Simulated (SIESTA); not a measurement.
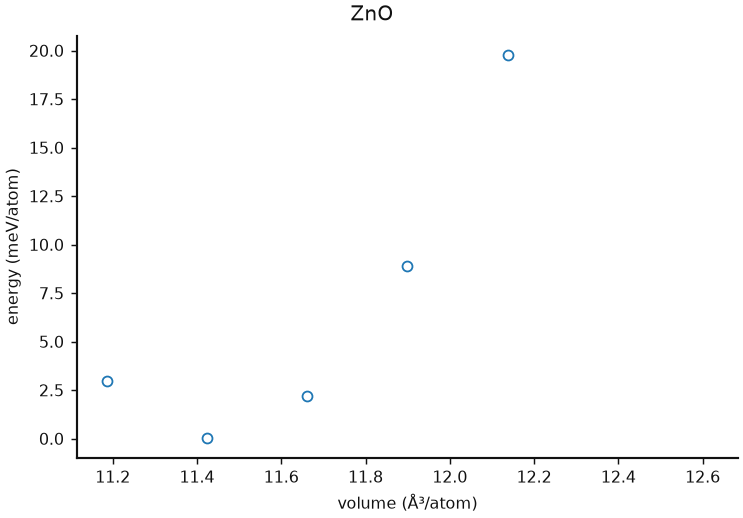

The figure shows the energy against volume for ZnO, space group P6_3mc (No. 186).

Cell as given: a = 3.249 Å, b = 3.249 Å, c = 5.206 Å, α = 90.00°, β = 90.00°, γ = 120.00°; 4 atoms.

How it was computed, with SIESTA 5.4.2: DFT in numerical atomic orbitals with pseudopotentials, no spin polarisation; energies at scaled volumes of the given cell, shape and fractions fixed, counted from the fit's minimum, third-order Birch-Murnaghan fit. Level: LDA.

- k mesh: 9×9×5
- occupations: Fermi–Dirac
- smearing width: 0.05 eV
- potentials: PseudoDojo 0.4 standard, converted to PSML, two zetas on semicore shells
- program settings: basis DZP, mesh cutoff 800 Ry

The points at volume 12.38 Å³/atom and 12.61 Å³/atom are left out of the plot. What values does the calculation give there?

```
volume (Å³/atom)  energy (meV/atom)
           12.38              34.30
           12.61              52.07
```

Caveats: short basis over semicore shells; valence orbitals made in semicore potential; shape and atomic fractions are frozen while scaling, which makes layered, chain and framework solids too stiff.

Timing: the LDA equation of state behind this (4 atoms in its input) took 4.4 min on one thread of Intel Xeon Platinum 8259CL (Skylake/Cascade Lake). The host was shared, so the time is rough.
